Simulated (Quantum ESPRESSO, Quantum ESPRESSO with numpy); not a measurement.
# Band extrema and thermoelectric coefficients of Rb2Te, part 5 of 5

How do electrons and holes move in Rb2Te? Find the band edges, their curvature and the transport coefficients against doping.

Quantum ESPRESSO 7.5; DFT LDA, scalar-relativistic, plane waves, GBRV ultrasoft pseudopotentials.

So far, gap on the ground-state mesh (eV): step 2 (a first look on a coarse mesh) 1.65; step 3 (relaxation) 1.81. The relaxed cell has a = 8.261 Å (conventional setting).

### Step 7. Effective masses

Central differences along 13 directions give the curvature at each extremum. Two step lengths are used, which the caption names.

The input, bands.in:

```
 &control
  verbosity = 'high'
    calculation='bands',
    prefix='x',
    outdir='./tmp',
    pseudo_dir='./pseudo',
 /
 &system
  nbnd = 21
    ibrav=0,
    nat=3,
    ntyp=2,
    ecutwfc=40.0,
    ecutrho=240.0,
    occupations='fixed',
 /
 &electrons
  diago_full_acc = .true.
  diago_thr_init = 1.0d-9
    conv_thr=1.0d-12,
    mixing_beta=0.7,
    electron_maxstep=100,
 /
ATOMIC_SPECIES
 Rb     85.4678  Rb.upf
 Te    127.6000  Te.upf
CELL_PARAMETERS angstrom
     0.000000000    4.130512670    4.130512670
     4.130512670    0.000000000    4.130512670
     4.130512670    4.130512670    0.000000000
ATOMIC_POSITIONS crystal
 Rb     0.250000000   0.250000000   0.250000000
 Rb     0.750000000   0.750000000   0.750000000
 Te     0.000000000   0.000000000   0.000000000
K_POINTS crystal
 159
   0.000000000  0.000000000  0.000000000 1
   0.000000000  0.005259132  0.005259132 1
   0.005259132  0.000000000  0.005259132 1
   0.005259132  0.005259132  0.000000000 1
   0.003718768  0.003718768  0.007437536 1
  -0.003718768  0.003718768  0.000000000 1
   0.003718768  0.007437536  0.003718768 1
  -0.003718768  0.000000000  0.003718768 1
      [... 151 more points cut here ...]
```

On the command line:

```
$ OMP_NUM_THREADS=1 mpirun -n 4 pw.x -nk 4 -in bands.in > bands.out
```

Output:

```text
[banner, memory and clock lines left out]
Program PWSCF v.7.5

     Atomic positions and unit cell read from directory:
     ./tmp/x.save/

     Message from routine setup:
     using ibrav=0 with symmetry is DISCOURAGED, use correct ibrav instead

     G-vector sticks info

     bravais-lattice index     =            0
     lattice parameter (alat)  =      11.0387  a.u.
     unit-cell volume          =     951.1269 (a.u.)^3
     number of atoms/cell      =            3
     number of atomic types    =            2
     number of electrons       =        24.00
     number of Kohn-Sham states=           21
     kinetic-energy cutoff     =      40.0000  Ry
     charge density cutoff     =     240.0000  Ry
     Exchange-correlation= SLA  PZ   NOGX NOGC
                           (   1   1   0   0   0   0   0)

     celldm(1)=  11.038697  celldm(2)=   0.000000  celldm(3)=   0.000000
     celldm(4)=   0.000000  celldm(5)=   0.000000  celldm(6)=   0.000000

     crystal axes: (cart. coord. in units of alat)
               a(1) = (   0.000000   0.707107   0.707107 )
               a(2) = (   0.707107   0.000000   0.707107 )
               a(3) = (   0.707107   0.707107   0.000000 )

     reciprocal axes: (cart. coord. in units 2 pi/alat)
               b(1) = ( -0.707107  0.707107  0.707107 )
               b(2) = (  0.707107 -0.707107  0.707107 )
               b(3) = (  0.707107  0.707107 -0.707107 )

     PseudoPot. # 1 for Rb read from file:
     ./pseudo/Rb.upf
     Pseudo is Ultrasoft + core correction, Zval =  9.0
     Using radial grid of  881 points,  6 beta functions with:
                l(1) =   0
                l(2) =   0
                l(3) =   1
                l(4) =   1
                l(5) =   2
                l(6) =   2
     Q(r) pseudized with  8 coefficients,  rinner =    1.900   1.900   1.900
                                                       1.900   1.900

     PseudoPot. # 2 for Te read from file:
     ./pseudo/Te.upf
     Pseudo is Ultrasoft + core correction, Zval =  6.0
     Using radial grid of  891 points,  5 beta functions with:
                l(1) =   0
                l(2) =   0
                l(3) =   1
                l(4) =   1
                l(5) =   2
     Q(r) pseudized with  6 coefficients,  rinner =    1.800   1.800   1.800
                                                       1.800   1.800

     atomic species   valence    mass     pseudopotential
     Rb                9.00    85.46780     Rb( 1.00)
     Te                6.00   127.60000     Te( 1.00)

     48 Sym. Ops., with inversion, found

   Cartesian axes

     site n.     atom                  positions (alat units)
         1        Rb     tau(   1) = (   0.3535534   0.3535534   0.3535534  )
         2        Rb     tau(   2) = (   1.0606602   1.0606602   1.0606602  )
         3        Te     tau(   3) = (   0.0000000   0.0000000   0.0000000  )

   Crystallographic axes

     site n.     atom                  positions (cryst. coord.)
         1        Rb     tau(   1) = (  0.2500000  0.2500000  0.2500000  )
         2        Rb     tau(   2) = (  0.7500000  0.7500000  0.7500000  )
         3        Te     tau(   3) = (  0.0000000  0.0000000  0.0000000  )

     number of k points=   159
                       cart. coord. in units 2pi/alat
        k(    1) = (   0.0000000   0.0000000   0.0000000), wk =   0.0125786
        k(    2) = (   0.0074375  -0.0000000   0.0000000), wk =   0.0125786
        k(    3) = (  -0.0000000   0.0074375   0.0000000), wk =   0.0125786
        k(    4) = (  -0.0000000  -0.0000000   0.0074375), wk =   0.0125786
        k(    5) = (   0.0052591   0.0052591   0.0000000), wk =   0.0125786
        k(    6) = (   0.0052591  -0.0052591   0.0000000), wk =   0.0125786
        [...]

                       cryst. coord.
        k(    1) = (   0.0000000   0.0000000   0.0000000), wk =   0.0125786
        k(    2) = (   0.0000000   0.0052591   0.0052591), wk =   0.0125786
        k(    3) = (   0.0052591   0.0000000   0.0052591), wk =   0.0125786
        k(    4) = (   0.0052591   0.0052591  -0.0000000), wk =   0.0125786
        k(    5) = (   0.0037188   0.0037188   0.0074375), wk =   0.0125786
        k(    6) = (  -0.0037188   0.0037188  -0.0000000), wk =   0.0125786
        [...]

     Dense  grid:    59679 G-vectors     FFT dimensions: (  60,  60,  60)

     Smooth grid:    32647 G-vectors     FFT dimensions: (  45,  45,  45)

     Dynamical RAM for                 wfc:       1.30 MB

     Dynamical RAM for     wfc (w. buffer):       1.30 MB

     Dynamical RAM for           str. fact:       1.82 MB

     Dynamical RAM for           local pot:       0.00 MB

     Dynamical RAM for          nlocal pot:       3.04 MB

     Dynamical RAM for                qrad:       2.49 MB

     Dynamical RAM for          rho,v,vnew:       7.68 MB

     Dynamical RAM for           G-vectors:       3.66 MB

     Dynamical RAM for          h,s,v(r/c):       0.08 MB

     Dynamical RAM for          <psi|beta>:       0.02 MB

     Dynamical RAM for                 psi:       2.60 MB

     Dynamical RAM for                hpsi:       2.60 MB

     Dynamical RAM for                spsi:       2.60 MB

     Dynamical RAM for      wfcinit/wfcrot:       2.61 MB

     Dynamical RAM for           addusdens:      43.48 MB

     The potential is recalculated from file :
     ./tmp/x.save/charge-density

     negative rho (up, down):  1.261E-01 0.000E+00
     Starting wfcs are   24 randomized atomic wfcs

     Band Structure Calculation
     Davidson diagonalization with overlap

     Computing kpt #:     1  of    40 on this pool

     Computing kpt #:     2  of    40 on this pool

     Computing kpt #:     3  of    40 on this pool

     Computing kpt #:     4  of    40 on this pool

     Computing kpt #:     5  of    40 on this pool

     Computing kpt #:     6  of    40 on this pool

     Computing kpt #:     7  of    40 on this pool

     Computing kpt #:     8  of    40 on this pool

     Computing kpt #:     9  of    40 on this pool

     Computing kpt #:    10  of    40 on this pool

     Computing kpt #:    11  of    40 on this pool

     Computing kpt #:    12  of    40 on this pool

     Computing kpt #:    13  of    40 on this pool

     Computing kpt #:    14  of    40 on this pool

     Computing kpt #:    15  of    40 on this pool

     Computing kpt #:    16  of    40 on this pool

[...]
Computing kpt #:    33  of    40 on this pool

     Computing kpt #:    34  of    40 on this pool

     Computing kpt #:    35  of    40 on this pool

     Computing kpt #:    36  of    40 on this pool

     Computing kpt #:    37  of    40 on this pool

     Computing kpt #:    38  of    40 on this pool

     Computing kpt #:    39  of    40 on this pool

     Computing kpt #:    40  of    40 on this pool

     ethr =  1.00E-09,  avg # of iterations = 32.1

     End of band structure calculation

          k = 0.0000 0.0000 0.0000 (  4015 PWs)   bands (ev):

   -23.5937 -23.5345  -7.8343  -7.8343  -7.8343  -7.5850  -7.5850  -7.5850
    -6.1014   2.3213   2.3213   2.3213   4.4497   6.8348   6.8348   9.1492
     9.1492   9.1492   9.5597   9.5597   9.5597

          k = 0.0074-0.0000 0.0000 (  4015 PWs)   bands (ev):

   -23.5937 -23.5346  -7.8344  -7.8344  -7.8343  -7.5852  -7.5850  -7.5850
    -6.1013   2.3209   2.3214   2.3214   4.4506   6.8348   6.8350   9.1485
     9.1488   9.1488   9.5582   9.5600   9.5600

          k =-0.0000 0.0074 0.0000 (  4015 PWs)   bands (ev):

   -23.5937 -23.5346  -7.8344  -7.8344  -7.8343  -7.5852  -7.5850  -7.5850
    -6.1013   2.3209   2.3214   2.3214   4.4506   6.8348   6.8350   9.1485
     9.1488   9.1488   9.5582   9.5600   9.5600

          k =-0.0000-0.0000 0.0074 (  4015 PWs)   bands (ev):

   -23.5937 -23.5346  -7.8344  -7.8344  -7.8343  -7.5852  -7.5850  -7.5850
    -6.1013   2.3209   2.3214   2.3214   4.4506   6.8348   6.8350   9.1485
     9.1488   9.1488   9.5582   9.5600   9.5600

     [... levels at further points cut ...]
          k =-0.6642-0.0429-0.0429 (  4071 PWs)   bands (ev):

   -23.5728 -23.5535  -8.1395  -7.9043  -7.9031  -7.5461  -7.5451  -7.5118
    -5.7280   1.7178   2.6213   2.6368   5.4578   6.5488   7.9001   8.3474
     8.8422   8.9421   9.4005   9.4234   9.5932

     XML data file, pseudopotentials, collected wavefunctions
```

It took 34 s on 4 MPI ranks of Intel Xeon Platinum 8488C (Sapphire Rapids), shared host; peak memory 0.11 GiB; 2.3 min of CPU time.

This step gave:

```
gap                             : 1.808 eV
least direct gap at the extrema : 2.128 eV
```

Principal masses from central differences at 0.008 and 0.03 1/Å; none where several bands meet, where no mass tensor could be fitted or where the gap at the point is too small for a parabola; 0.04 and 0.08 1/Å away from Γ, extrapolated to zero step, since the plane-wave count jumps with k. Band extrema:

```csv
band,point,k1,k2,k3,valleys in the zone,degeneracy,E - E_VBM (eV),direct gap there (eV),m1 (m_e),m2 (m_e),m3 (m_e),DOS mass of one valley (m_e),conductivity mass (m_e),non-parabolicity (1/eV)
conduction,Γ,0,0,0,1,1,1.808,2.128,0.277,0.277,0.277,0.277,0.277,-
conduction,X,0,0.5,0.5,3,1,2.792,2.792,0.621,1.54,1.54,1.14,1.03,-
valence,X,0,0.5,0.5,3,2,0,2.792,-,-,-,-,-,-
```

Cartesian directions of the cell. Directional masses, by row:

```csv
band,point,branch from the edge,offset from the edge (eV),m along 100 (m_e),m along 010 (m_e),m along 001 (m_e),m along 110 (m_e),m along 101 (m_e),m along 011 (m_e),m along 111 (m_e)
conduction,Γ,1,0,0.277,0.277,0.277,0.277,0.277,0.277,0.277
conduction,X,1,0,0.621,1.54,1.54,0.885,0.885,1.54,1.03
valence,X,1,0,2.93,22.8,22.8,5.19,5.19,7.64,4.97
valence,X,2,0,2.93,0.832,0.832,1.3,1.3,0.897,1.17
```

Band alignment, in eV, zero at the valence-band maximum:

```csv
,energy (eV)
conduction Γ,1.81
conduction X,2.79
valence X,0.00
valence X,0.00
```

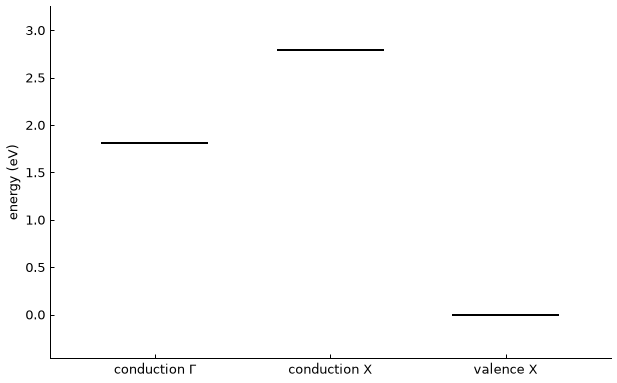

Band alignment.

The refined gap is 1.808 eV, within a few meV of the value on the ground-state mesh. Spin–orbit coupling is left out, and with these heavy atoms it can move the edges and change the masses.

### Step 8. Boltzmann transport at constant relaxation time

Boltzmann transport with one relaxation time: doping only moves the chemical potential, and τ drops out of the Seebeck and Hall coefficients.

This step: DFT LDA, scalar-relativistic, plane waves, GBRV ultrasoft pseudopotentials (Quantum ESPRESSO with numpy post-processing).

Numbers from this step:

```
hole density-of-states mass at 300 K     : 16.9 m_e, all valleys
electron density-of-states mass at 300 K : 0.279 m_e, all valleys; rough where light
gap used                                 : 1.808 eV
```

Rigid bands, constant relaxation time; rows that the mesh does not resolve are left out; x, y and z agree. Transport, by row, the first 40 of 47 rows:

```csv
T (K),"doping (cm^-3, + holes)",mu - E_VBM (eV),S x (uV/K),sigma/tau x (1/(Ω m s)),kappa_e/tau x (W/(m K s)),S² sigma/tau x (W/(m K² s)),"R_H, B along z (cm³/C)",Lorenz number (1e-8 V²/K²),conductivity mass (m_e),minority/majority carriers,mean S with tau ~ 1/DOS (uV/K)
300,-1.00e21,2.774,-15.2,5.73e19,4.41e14,1.33e10,-0.00629,2.56,0.491,4.40e-47,45.8
300,-3.00e20,2.317,-20.5,2.30e19,1.67e14,9.68e9,-0.0208,2.42,0.367,6.90e-39,-9.8
300,-1.00e20,2.068,-40.5,8.74e18,6.21e13,1.43e10,-0.0625,2.37,0.322,3.20e-34,-21.1
300,-3.00e19,1.925,-85.3,2.81e18,1.85e13,2.04e10,-0.208,2.2,0.301,2.60e-31,-49.1
300,-1.00e19,1.857,-149.4,9.61e17,5.86e12,2.14e10,-0.625,2.03,0.293,1.10e-29,-111.3
300,-3.00e18,1.81,-239.8,2.93e17,1.68e12,1.68e10,-2.08,1.91,0.289,2.30e-28,-194.7
300,-1.00e18,1.777,-330.3,9.80e16,5.50e11,1.07e10,-6.24,1.87,0.288,2.50e-27,-282.4
300,-1.00e17,1.715,-526.7,9.82e15,5.45e10,2.73e9,-62.4,1.85,0.287,2.70e-25,-477.4
300,1.00e17,0.2525,1014,5.31e14,2.06e9,5.47e8,85.5,1.29,5.3,2.70e-25,1006
300,1.00e18,0.193,815.9,5.31e15,2.06e10,3.54e9,8.55,1.29,5.3,2.70e-27,808
300,3.00e18,0.1646,721.2,1.59e16,6.19e10,8.29e9,2.85,1.29,5.3,3.00e-28,713.4
300,1.00e19,0.1334,617.4,5.31e16,2.06e11,2.03e10,0.855,1.29,5.3,2.70e-29,609.6
300,3.00e19,0.1049,522.8,1.59e17,6.19e11,4.35e10,0.285,1.3,5.31,3.00e-30,515
300,1.00e20,0.0733,419,5.30e17,2.07e12,9.30e10,0.0857,1.3,5.32,2.70e-31,411.4
300,3.00e20,0.0436,324.4,1.58e18,6.27e12,1.66e11,0.0287,1.32,5.35,2.80e-32,317
300,1.00e21,0.008,220.8,5.17e18,2.15e13,2.52e11,0.0088,1.39,5.46,2.10e-33,214.4
600,-1.00e21,2.74,-32,5.60e19,9.00e14,5.73e10,-0.00644,2.68,0.504,3.70e-23,41.8
600,-3.00e20,2.312,-40.9,2.28e19,3.23e14,3.83e10,-0.0208,2.36,0.37,5.00e-19,-17.5
600,-1.00e20,2.059,-79,8.62e18,1.14e14,5.37e10,-0.0626,2.21,0.327,2.00e-16,-43.4
600,-3.00e19,1.906,-148.3,2.74e18,3.31e13,6.03e10,-0.208,2.01,0.308,1.30e-14,-100.3
600,-1.00e19,1.819,-229.7,9.33e17,1.07e13,4.92e10,-0.625,1.91,0.302,2.00e-13,-178.4
600,-3.00e18,1.746,-328.2,2.82e17,3.15e12,3.04e10,-2.08,1.86,0.3,2.80e-12,-275.2
600,-1.00e18,1.686,-421.3,9.43e16,1.05e12,1.67e10,-6.25,1.85,0.299,2.70e-11,-367.7
600,-1.00e17,1.566,-619,9.44e15,1.04e11,3.62e9,-62.5,1.84,0.299,2.80e-9,-565.1
600,1.00e17,0.5466,1069,4.49e14,3.07e9,5.13e8,96.6,1.14,6.27,2.80e-9,1074
600,1.00e18,0.4275,870.2,4.49e15,3.07e10,3.40e9,9.66,1.14,6.27,2.80e-11,875.9
600,3.00e18,0.3707,775.6,1.35e16,9.21e10,8.11e9,3.22,1.14,6.27,3.10e-12,781.2
600,1.00e19,0.3084,671.8,4.49e16,3.07e11,2.03e10,0.967,1.14,6.27,2.80e-13,677.5
600,3.00e19,0.2515,577.1,1.35e17,9.21e11,4.49e10,0.322,1.14,6.28,3.10e-14,582.8
600,1.00e20,0.1888,473.4,4.48e17,3.07e12,1.00e11,0.0968,1.14,6.29,2.70e-15,479.2
600,3.00e20,0.1308,378.7,1.34e18,9.25e12,1.92e11,0.0324,1.15,6.31,3.00e-16,384.8
600,1.00e21,0.0643,274.8,4.40e18,3.11e13,3.32e11,0.0098,1.18,6.41,2.50e-17,282.1
900,-3.00e20,2.301,-61.7,2.25e19,4.66e14,8.55e10,-0.0209,2.3,0.376,2.60e-12,-26.5
900,-1.00e20,2.043,-112.5,8.43e18,1.58e14,1.07e11,-0.0627,2.09,0.334,2.20e-10,-67.2
900,-3.00e19,1.874,-193.7,2.66e18,4.62e13,1.00e11,-0.209,1.93,0.317,6.50e-9,-139.9
900,-1.00e19,1.764,-280.7,9.03e17,1.51e13,7.11e10,-0.627,1.86,0.312,8.00e-8,-224.3
900,-3.00e18,1.662,-381.5,2.72e17,4.50e12,3.97e10,-2.09,1.84,0.31,9.90e-7,-324.1
900,-1.00e18,1.575,-475.3,9.10e16,1.50e12,2.06e10,-6.27,1.83,0.31,9.20e-6,-417.7
900,-1.00e17,1.395,-673.2,9.12e15,1.52e11,4.13e9,-62.6,1.85,0.309,9.30e-4,-615.5
900,1.00e17,0.8537,1043,4.04e14,4.53e10,4.39e8,61.4,12.5,6.98,9.30e-4,-
```

Mean of the diagonal. Table of Seebeck coefficient by p-type doping:

```csv
p-type doping (cm^-3),300 K (μV/K),600 K (μV/K),900 K (μV/K)
1.0e17,1014,1069,1043
1.0e18,816,870,894
3.0e18,721,776,800
1.0e19,617,672,696
3.0e19,523,577,602
1.0e20,419,473,498
3.0e20,324,379,403
1.0e21,221,275,299
```

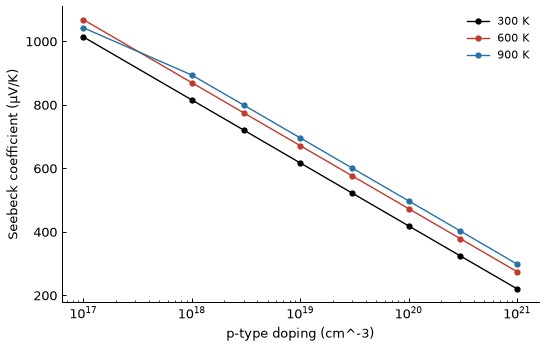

Seebeck coefficient against p-type doping.

The density of states has structure finer than the step of the table below, so its rows give means over 0.25 eV, whole bins alone (the curve runs from -1.5 to 3.3 eV). Peaks (eV: height): -0.660: 12.0, -0.220: 18.3.

The density of states by energy, zero at the valence-band maximum; means over each step:

```csv
energy (eV),density of states (states/eV/cell)
-1.25,0
-1.00,0.278
-0.75,5.19
-0.50,3.25
-0.25,9.54
0.00,5.74
0.25,0
0.50,0
0.75,0
1.00,0
1.25,0
1.50,0
1.75,0.00673
2.00,0.0699
2.25,0.126
2.50,0.188
2.75,0.504
3.00,2.42
```

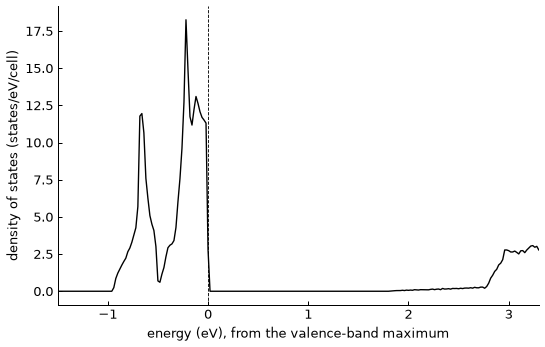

Density of states, plotted against energy.

Settings: bands on 12×12×12 points, 491 star functions (5 a point), sums on 77×77×77; no shift of the gap.

The thermal density-of-states mass of electrons, 0.28 mₑ, agrees with 0.28 mₑ from the curvature and the valley count.

### Step 9. Results

| Item | Value |
| --- | --- |
| gap | 1.808 eV, indirect |
| valence-band maximum | X |
| conduction-band minimum | Γ |
| electron masses (mₑ) | 0.277, 0.277, 0.277 |
| hole valleys | 3 |
| hole masses along [100], from the top branch down (mₑ) | 2.93, 2.93 |
| hole masses along [111], from the top branch down (mₑ) | 4.97, 1.17 |
| Seebeck coefficient at 300 K, n-type 1e19 cm⁻³ (x, y, z) | -149, -149, -149 µV/K |
| Seebeck coefficient at 300 K, p-type 1e19 cm⁻³ (x, y, z) | 617, 617, 617 µV/K |

What this shows: Rb2Te has an indirect gap of 1.81 eV at this level, from X to Γ, with conductivity masses of 0.28 mₑ (from the curvature) for electrons and 5.3 mₑ (thermal average) for holes. The conduction valley is nearly isotropic. The valence top is 2-fold degenerate, so holes have several branches whose masses depend on direction. At 1e20 cm⁻³ and 300 K the power factor over τ is larger for holes, by a factor of 6.5; equal relaxation times are assumed, which favours heavy bands. Between 1e17 and 1e18 cm⁻³ the Seebeck coefficient of holes falls by 198 µV/K, the (k/e) ln 10 = 198 µV/K a decade of a non-degenerate gas. At 300 K and 1e18 cm⁻³ the holes give a Lorenz number of 1.29e-8 V²/K², against 1.86e-8 for one parabolic band: bands that are flat along one direction or narrow against kT pull it down (1.49e-8 in two dimensions). Holes this heavy tend to trap themselves as small polarons, for which band transport fails. Semilocal functionals usually give gaps that are too small, and light masses that are too light along with them. Spin–orbit coupling is left out, which can shift and split bands of the heavier elements.

[Launcher and loader lines and one remark on files are left out of these logs.]

[Logs are printed without paths, hosts, clocks, repeated set-up lines and the standing remarks that a program may print on its own settings, such as how far it seeks lower states.]

[Hosts, paths, dates, database ids (printed as entryN), source tags and the programs' standing remarks are cut or masked in the printed files.]
